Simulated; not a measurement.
# HfO2 (Fm-3m): modes against uniaxial strain along [001], part 2 of 2

Wanted: the shifts of the zone-centre modes of HfO2 (Fm-3m) with strain.

DFT PBEsol, scalar-relativistic, plane waves, PAW; PAW set soft_1.

So far, highest optical mode at the zone centre (no LO-TO term) (cm⁻¹): step 5 (modes at rest) 580.

## Step 7: Modes of this member: uniaxial strain of +4 % along [001]

The zone-centre modes follow for uniaxial strain of +4 % along [001], with the response to a field.

The input, input.yaml:

```yaml
crystal:
  lattice:
    - [0.0, 2.5076931073, 2.6231446305]
    - [2.5076931073, 0.0, 2.6231446305]
    - [2.5076931073, 2.5076931073, 0.0]
  atoms:
    - { symbol: O, position: [0.25, 0.25, 0.25] }
    - { symbol: O, position: [0.75, 0.75, 0.75] }
    - { symbol: Hf, position: [0.0, 0.0, 0.0] }
kpoints:
  mp_grid: { grid: [8, 8, 8] }
hamiltonian:
  xc: pbesol
  pseudopotentials: { kind: paw, paw: { folder: soft_1 }, xc_functional: pbe }
scf:
  occupations: { method: fixed }
output:
  eigenvalues: true
phonons:
  method: dfpt
  dielectric: true
  rigid_motions: translations
```

Started as:

```console
$ dft run input.yaml --threads 4 --pin off --max-ram 10240MiB --backend cpu --events-out ev --progress --plain --runs-dir out
```

Numbers of over 12 decimals in the logs are rounded to 6 here.

What it wrote:

```text
[...]
Crystal: 3 atoms, lattice volume = 32.991 Å³
Basis set: ecut = 420 eV, 625 PW (Γ), exchange–correlation on 60×60×60 points (8 copies of the dense FFT grid, shifted against one another)
Bands: 23, of which v1, the nominal top of the filled ones, is band 19 counted from 1 (18 counted from 0)
Symmetry: 16 space group operations
k-points: 260 of 512 (irreducible under 1 space group operation, time reversal used)
[...]
SCF iter   1: F=—  HF=-16726.348239 eV  |F-HF|=—  |Δ(HF+E_count)|=         —  Δρ=9.06e-2  dr2=1.96e0  ethr=3.10e-3  ⟨swp⟩=4.0  Hψ=19613  notcnv=0  defer=516
[...]
SCF iter   9: F=-16725.767777 eV  HF=-16725.767777 eV  |F-HF|=5.09e-11  |Δ(HF+E_count)|=   1.39e-9  Δρ=2.77e-7  dr2=1.83e-11  ethr=1.00e-12  ⟨swp⟩=8.8  Hψ=41819  notcnv=0
SCF 1 converged in 9 iterations: F = -16725.767777 eV  dr2 = 1.83e-11
[...]
NSCF: frozen V_eff on 3 k-points
[...]
SCF converged after 9 iterations
Free energy (F): -16725.767777 eV
[...]
Internal energy: -16725.767777 eV  (E = F + TS)
E sigma→0 (E₀):  -16725.767777 eV
Fermi energy:    14.616736 eV
[...]
--- Band table (eV; the first three rows and the last of 260) ---
  k-point 0: bands = [... 15 lower, 9.1103, 13.4479, 14.0284, 14.0284, 17.8393, 18.4249, 20.0433, 24.6006]
  k-point 1: bands = [... 15 lower, 9.5090, 13.1087, 13.6192, 13.7256, 18.1848, 18.6733, 20.6397, 23.9676]
  k-point 2: bands = [... 15 lower, 10.4829, 12.3613, 12.9611, 13.1568, 18.7532, 18.9889, 21.2730, 23.4251]
  k-point 259: bands = [... 15 lower, 11.3352, 11.7010, 12.5798, 12.6372, 18.8145, 19.0087, 21.2260, 23.1624]
[...]
k mesh reduced under 1 symmetry operation, with k and −k counted as one. Each operation leaves every solved perturbation unchanged. A smaller set is not considered because the run solves the response to a homogeneous field
  ASR residual: 1.824e-4 → 0.000e0 eV/Å²; symmetrization residual: 8.382e-7 eV/Å²
  ASR residual per site (eV/Å²): 1.82e-4 1.82e-4 5.29e-5
  Γ frequencies (cm⁻¹): 0.00 0.00 0.00 192.13 208.71 208.71 504.06 579.28 579.28
  ε∞ (high-frequency dielectric tensor):
        5.306125     0.000000     0.000000
        0.000000     5.306125     0.000000
        0.000000    -0.000000     5.646939
  ε⁰ (static dielectric tensor: ions relaxed, cell fixed):
       42.735285     0.000000    -0.000000
        0.000000    42.735285    -0.000000
       -0.000000    -0.000000    55.556529
  ε⁰ − ε∞ (ionic part):
       37.429161     0.000000    -0.000000
        0.000000    37.429161    -0.000000
       -0.000000    -0.000000    49.909590
[...]
Born effective charges Z* (e; rows j = field, columns β = displacement):
    site 0:
        -2.72310    0.00000    0.00000
         0.00000   -2.72310   -0.00000
         0.00000   -0.00000   -2.89464
    site 1:
        -2.72310    0.00000    0.00000
         0.00000   -2.72310   -0.00000
         0.00000    0.00000   -2.89464
    site 2:
         5.44621    0.00000    0.00000
         0.00000    5.44621    0.00000
         0.00000    0.00000    5.78928
  Z* charge neutrality: 1.309e-5 e pre-enforcement
[...]
optical modes at Γ without the LO–TO term, one row a degenerate level:
      ω (cm⁻¹)  modes    IR ((D/Å)²/amu)
        192.13      1            28.4973
        208.71      2            50.4397
        504.06      1             0.0000
        579.28      2             0.0000
  optical modes at Γ + LO–TO along q̂ = [1.0000, 0.0000, 0.0000]:
      ω (cm⁻¹)  modes    IR ((D/Å)²/amu)
        192.13      1            28.4973
        208.71      1            25.2199
        504.06      1             0.0000
        579.28      2             0.0000
        592.31      1            25.2199
  optical modes at Γ + LO–TO along q̂ = [0.0000, 1.0000, 0.0000]:
      ω (cm⁻¹)  modes    IR ((D/Å)²/amu)
        192.13      1            28.4973
        208.71      1            25.2199
        504.06      1             0.0000
        579.28      2             0.0000
        592.31      1            25.2199
  optical modes at Γ + LO–TO along q̂ = [0.0000, 0.0000, 1.0000]:
      ω (cm⁻¹)  modes    IR ((D/Å)²/amu)
        208.71      2            50.4397
        504.06      1             0.0000
        579.28      2             0.0000
        602.63      1            28.4973
```

Run time: 43 s. Hardware: 4 threads of Arm Neoverse V2, shared host; peak memory 1 GiB; 2.7 min of CPU time.

This step gave:

```
sum-rule residual before enforcement                    : 1.82e-4 eV/Å²
miss of the charge sum rule                             : 1.31e-5 e
point group                                             : 4/mmm
highest optical mode at the zone centre (no LO-TO term) : 579.3 cm⁻¹
lowest optical zone-centre mode                         : 192.1 cm⁻¹
mean high-frequency dielectric constant                 : 5.420
largest Born charge (third of the trace)                : 5.561 e
mean static dielectric constant                         : 47.01
top of the zone-centre spectrum with the field          : 602.6 cm⁻¹
```

Without the LO-TO term. Patterns of degenerate modes are one choice out of their space. The modes at Γ (shares of kinetic energy by element, %):

```csv
mode,frequency (cm⁻¹),symmetry,O %,Hf %
1,0.0,acoustic,15,85
2,0.0,acoustic,15,85
3,0.0,acoustic,15,85
4,192.1,A2u,85,15
5,208.7,Eu,85,15
6,208.7,Eu,85,15
7,504.1,B1g,100,0
8,579.3,Eg,100,0
9,579.3,Eg,100,0
```

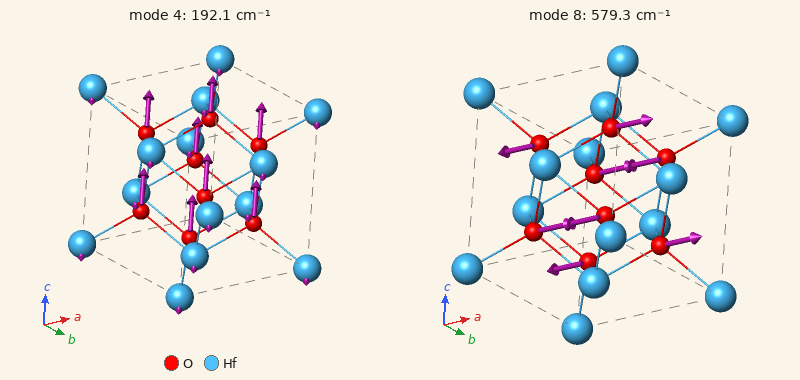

Displacement patterns of modes 4 and 8 at Γ; arrows are exaggerated. Some periodic images of atoms are drawn too.

Transverse modes. Lines of the infrared spectrum (strongest = 100):

```csv
position (cm⁻¹),label,relative intensity
192,A2u,56
209,Eu,100
504,B1g,0.0
579,Eg,0.0
```

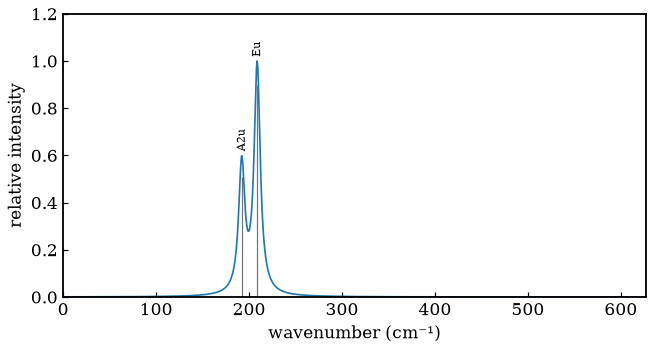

The infrared spectrum, broadened with Lorentzians of width 8 cm⁻¹; bars mark the lines.

Without the LO-TO term the lowest optical mode is real, 192 cm⁻¹, and the highest lies at 579.3 cm⁻¹.

## Step 8: A member of the series: uniaxial strain of -4 % along [001]

The cell takes a uniaxial strain of -4 % along [001]. The strained length and the angles are held, while the rest of the cell and the atoms relax.

input.yaml, the sections that differ from step 7:

```yaml
crystal:
  lattice:
    - [0.0, 2.5350749139, 2.4213642744]
    - [2.5350749139, 0.0, 2.4213642744]
    - [2.5350749139, 2.5350749139, 0.0]
  atoms:
    - { symbol: O, position: [0.25, 0.25, 0.25] }
    - { symbol: O, position: [0.75, 0.75, 0.75] }
    - { symbol: Hf, position: [0.0, 0.0, 0.0] }
  conventional_axes: [[-1, 1, 1], [1, -1, 1], [1, 1, -1]]
output:
  forces: true
  stress: true
  eigenvalues: true
relax:
  adjacent_minimum: "off"
  f_tol: 0.001
  max_steps: 60
  cell: { stress_tol: 0.01, fix: [c, angles] }
# kpoints, hamiltonian, scf: as in step 7
# phonons: removed
```

What it wrote:

```text
[...]
Crystal: 3 atoms, lattice volume = 31.122 Å³
Basis set: ecut = 420 eV, 601 PW (Γ), exchange–correlation on 48×48×48 points (8 copies of the dense FFT grid, shifted against one another)
Bands: 23, of which v1, the nominal top of the filled ones, is band 19 counted from 1 (18 counted from 0)
Symmetry: 16 space group operations
[...]
k-points: 59 of 512
[...]
k-point 58: bands = [... 15 lower, 11.8651, 13.6885, 13.6885, 15.8892, 19.2302, 21.1338, 22.9662, 24.1967]
--- Relaxed structure (4 steps of the walk, 4 accepted, 2 SCFs on fresh bases) ---
[...]
cell:  # Å, volume = 31.2355 Å³
    - [0.0, 2.539682, 2.4213642744]
    - [2.539682, 0.0, 2.4213642744]
    - [2.539682, 2.539682, 0.0]
  atoms:
    - { symbol: O, position: [0.25, 0.25, 0.25] }
    - { symbol: O, position: [0.75, 0.75, 0.75] }
    - { symbol: Hf, position: [0, 0, 0] }
[key lines of the parts left out:]
SCF converged after 5 iterations
Free energy (F): -16725.759381 eV
Fermi energy:    15.889216 eV
P = ⅓ Tr σ = 7.6894 GPa (76.894 kbar)
```

The job ended after 3.5 s (4 threads; peak memory 0.35 GiB).

Step by step:

```csv
step,energy less that of the first step (eV),largest force component (eV/Å),pressure (GPa),volume (Å³)
1,0.0000,0.0000,8.76,31.12
2,0.0002,0.0000,7.40,31.26
3,0.0000,0.0000,7.68,31.23
4*,-0.0005,0.0000,7.72,31.23
5,-0.0005,0.0000,7.69,31.24
6*,-0.0005,0.0000,7.69,31.24
```

Relaxation steps marked * repeat the geometry before them on a plane-wave basis chosen anew for their cell, so energy and pressure can jump there.

Forces are held to the 16 operations that the run works with; a distortion that breaks them can't arise in this run.

| conventional cell, symmetrised | before | after | change |
| --- | --- | --- | --- |
| a (Å) | 3.585 | 3.592 | +0.2 % |
| b (Å) | 3.585 | 3.592 | +0.2 % |
| c (Å) | 4.843 | 4.843 | +0.0 % |
| volume (Å³/atom) | 10.37 | 10.41 | +0.4 % |

The relaxed structure:

```
O Hf
1.0
     0.00000    2.53968    2.42136
     2.53968    0.00000    2.42136
     2.53968    2.53968    0.00000
O Hf
2 1
Direct
  0.25000 0.25000 0.25000
  0.75000 0.75000 0.75000
  0.00000 0.00000 0.00000
```

This step gave:

| Item | Value |
| --- | --- |
| pressure | 7.689 GPa |
| gap on the k-mesh | 3.193 eV |
| volume per atom | 10.41 Å³ |

The forces vanish by symmetry.

## Step 9: Modes of this member: uniaxial strain of -4 % along [001]

The zone-centre modes follow for uniaxial strain of -4 % along [001], with the response to a field.

input.yaml, the sections that differ from step 8:

```yaml
crystal:
  lattice:
    - [0.0, 2.5396819082, 2.4213642744]
    - [2.5396819082, 0.0, 2.4213642744]
    - [2.5396819082, 2.5396819082, 0.0]
  atoms:
    - { symbol: O, position: [0.25, 0.25, 0.25] }
    - { symbol: O, position: [0.75, 0.75, 0.75] }
    - { symbol: Hf, position: [0.0, 0.0, 0.0] }
output:
  eigenvalues: true
phonons:
  method: dfpt
  dielectric: true
  rigid_motions: translations
# kpoints, hamiltonian, scf: as in step 8
# relax: removed
```

What it wrote:

```text
[...]
Crystal: 3 atoms, lattice volume = 31.236 Å³
Basis set: ecut = 420 eV, 605 PW (Γ), exchange–correlation on 60×60×60 points (8 copies of the dense FFT grid, shifted against one another)
Bands: 23, of which v1, the nominal top of the filled ones, is band 19 counted from 1 (18 counted from 0)
Symmetry: 16 space group operations
k-points: 260 of 512 (irreducible under 1 space group operation, time reversal used)
[...]
optical modes at Γ + LO–TO along q̂ = [1.0000, 0.0000, 0.0000]:
      ω (cm⁻¹)  modes    IR ((D/Å)²/amu)
[...]
optical modes at Γ + LO–TO along q̂ = [0.0000, 1.0000, 0.0000]:
      ω (cm⁻¹)  modes    IR ((D/Å)²/amu)
[...]
optical modes at Γ + LO–TO along q̂ = [0.0000, 0.0000, 1.0000]:
      ω (cm⁻¹)  modes    IR ((D/Å)²/amu)
        258.50      2            55.0867
        573.19      2             0.0000
        626.02      1            24.5257
        658.91      1             0.0000
[key lines of the parts left out:]
SCF converged after 9 iterations
Free energy (F): -16725.759381 eV
Fermi energy:    15.889217 eV
```

It took 37 s on 4 threads; peak memory 1 GiB.

Numbers from this step:

```yaml
sum_rule_residual_before_enforcement: 5.97e-5 eV/Å²
miss_of_the_charge_sum_rule: 4.24e-6 e
highest_optical_mode_at_the_zone_centre_no_lo_to_term: 658.9 cm⁻¹
lowest_optical_zone_centre_mode: 258.5 cm⁻¹
mean_high_frequency_dielectric_constant: 5.397
largest_born_charge_third_of_the_trace: 5.585 e
mean_static_dielectric_constant: 32.28
top_of_the_zone_centre_spectrum_with_the_field: 658.9 cm⁻¹
```

Without the LO-TO term. Patterns of degenerate modes are one choice out of their space. The modes at Γ (shares of kinetic energy by element, %):

```csv
mode,frequency (cm⁻¹),symmetry,O %,Hf %
1,0.0,acoustic,15,85
2,0.0,acoustic,15,85
3,0.0,acoustic,15,85
4,258.5,Eu,85,15
5,258.5,Eu,85,15
6,262.3,A2u,85,15
7,573.2,Eg,100,0
8,573.2,Eg,100,0
9,658.9,B1g,100,0
```

Transverse modes. Infrared lines, with heights relative to the strongest:

```
position (cm⁻¹)  label  relative intensity
            258     Eu                 100
            262    A2u                  45
            573     Eg                 0.0
            659    B1g                 0.0
```

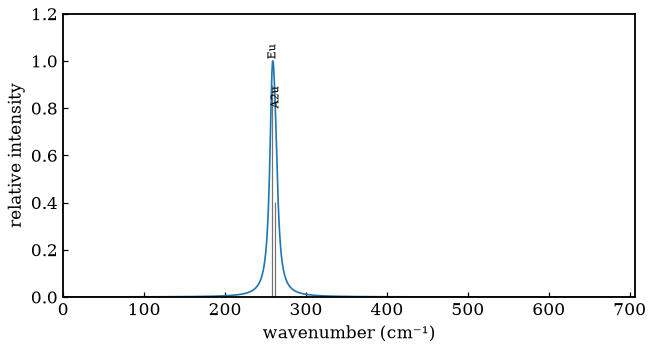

The infrared spectrum, broadened with Lorentzians of width 8 cm⁻¹; bars mark the lines.

Without the LO-TO term the lowest optical mode is real, 258 cm⁻¹, and the highest lies at 658.9 cm⁻¹.

For the highest optical mode at the zone centre (no LO-TO term), step 5 gave 580 cm⁻¹; this run, with strain -4 %, gives 659 cm⁻¹ (+14 %).

## Step 10: All members side by side

The members are set side by side, also those not shown above.

Stress is positive in compression; energies are extrapolated to zero smearing, and E0 is that at rest; the axis is the direction of the strain; the edges not held and the atoms are relaxed in each cell. State of the crystal along the series:

```
strain (%)  stress along the axis (GPa)  free strain along [100] (%)  free strain along [010] (%)  E - E0 (meV/atom)  gap on mesh (eV)  ε∞ along the axis  ε∞ across the axis, mean  ε0 along the axis  ε0 across the axis, mean  largest Born charge in size, a third of the trace (e)  top mode with the field, highest of q along x, y and z (cm⁻¹)
        -4                        23.07                       0.6909                       0.6909              30.43             3.193              5.183                     5.504              29.53                     33.65                                                  5.585                                                          658.9
        -3                        17.02                       0.5083                       0.5083              16.89             3.362              5.225                     5.468              30.76                     34.21                                                  5.577                                                          638.7
        -2                        11.16                       0.3321                       0.3321              7.388             3.517              5.272                     5.435              32.31                     34.89                                                  5.571                                                          628.6
        -1                        5.495                       0.1626                       0.1626              1.833             3.613              5.323                     5.405              34.26                     35.72                                                  5.567                                                            623
         0                     0.001677                            0                            0                  0             3.688               5.38                      5.38               36.7                      36.7                                                  5.563                                                          617.2
         1                       -5.335                      -0.1553                      -0.1553              1.784             3.624               5.44                     5.356              39.75                     37.85                                                  5.561                                                          614.1
         2                       -10.52                      -0.3035                      -0.3035              7.062             3.539              5.504                     5.337              43.62                     39.22                                                   5.56                                                          610.6
         3                       -15.57                      -0.4443                      -0.4443              15.69             3.385              5.574                      5.32               48.7                     40.82                                                   5.56                                                          606.8
         4                       -20.47                      -0.5773                      -0.5773              27.63             3.223              5.647                     5.306              55.56                     42.73                                                  5.561                                                          602.6
```

Without the LO-TO term; optical modes are counted from below at rest and tracked from member to member by their patterns, and modes that stay within 0.3 cm⁻¹ of each other stand once; labels, where given, are those at rest, then, where named, those of the strained cell; the edges not held and the atoms are relaxed in each cell. Optical modes along the series:

```
strain (%)  optical mode 1 T1u to A2u single part (cm⁻¹)  optical mode 2 T1u to Eu pair part (cm⁻¹)  optical mode 3 T2g single part (cm⁻¹)  optical mode 4 T2g to Eg pair part (cm⁻¹)
        -4                                         262.3                                      258.5                                  658.9                                      573.2
        -3                                         257.4                                      253.5                                  638.7                                      575.9
        -2                                         251.4                                      248.1                                    619                                        578
        -1                                         244.4                                      242.4                                  599.5                                      579.4
         0                                         236.3                                      236.3                                  580.2                                      580.2
         1                                         227.2                                      229.9                                  561.2                                      580.6
         2                                         216.9                                      223.2                                  542.2                                      580.6
         3                                         205.3                                      216.2                                  523.2                                      580.1
         4                                         192.1                                      208.7                                  504.1                                      579.3
```

Value and slope at zero strain of a cubic (a lower polynomial where under five rows exist) through the rows within 2 % of rest. Slopes at rest:

```
                                 mode  frequency (cm⁻¹)  shift per percent of strain (cm⁻¹)  shift per GPa of compressive stress (cm⁻¹)
optical mode 1 T1u to A2u single part             236.3                               -8.59                                        1.59
   optical mode 2 T1u to Eu pair part             236.3                               -6.21                                        1.15
       optical mode 3 T2g single part             580.3                              -19.15                                        3.54
   optical mode 4 T2g to Eg pair part             580.2                                0.61                                       -0.11
```

## Step 11: What came out

```yaml
members: 9
highest_optical_mode_at_the_zone_centre_no_lo_to_term_at_rest: 580.2 cm⁻¹
young_s_modulus_along_001: 541 GPa
optical_mode_1_t1u_to_a2u_single_part_shift_per_percent: -8.59 cm⁻¹
optical_mode_2_t1u_to_eu_pair_part_shift_per_percent: -6.21 cm⁻¹
optical_mode_3_t2g_single_part_shift_per_percent: -19.15 cm⁻¹
optical_mode_4_t2g_to_eg_pair_part_shift_per_percent: 0.61 cm⁻¹
```

What this shows: The stress changes by 5.41 GPa for each percent, a Young’s modulus of 541 GPa along [001]. For each percent the free edge responds with -0.16 %. The strain lowers the symmetry: the level at 580.2 cm⁻¹ splits, into 658.9 and 573.2 cm⁻¹ at -4 %. Within 2 % of rest optical mode 4 T2g to Eg pair part bends away from a straight line, so a single slope holds only near rest. The fastest shift in the table of slopes is -19.1 cm⁻¹ for each percent (optical mode 3 T2g single part), or 3.5 cm⁻¹ for each GPa of compressive stress. For small strain, the measured shift of a line that Raman or infrared light can see, divided by its slope, estimates the stress, if the state of stress is of this kind. For infrared-active modes these slopes hold for the transverse lines; longitudinal ones carry the field and shift otherwise. These are harmonic frequencies at zero temperature: anharmonic shifts, linewidths and thermal expansion are left out. Spin-orbit coupling is left out, which can matter for the heavy elements here. The PAW files were made for PBE; the program adapts parts of them to the functional of the run, but their partial waves stay those of PBE, an approximation that was not tested in this session. Only the zone centre was solved, so an instability at another wavevector cannot show here. The cubic phase of this oxide is a high-temperature one, known to be unstable at zero temperature to an oxygen mode at X.

[Logs are printed without paths, hosts, clocks, repeated set-up lines and the standing remarks that a program may print on its own settings, such as how far it seeks lower states.]

[Hosts, paths, dates, database ids (printed as entryN), source tags and the programs' standing remarks are cut or masked in the printed files.]
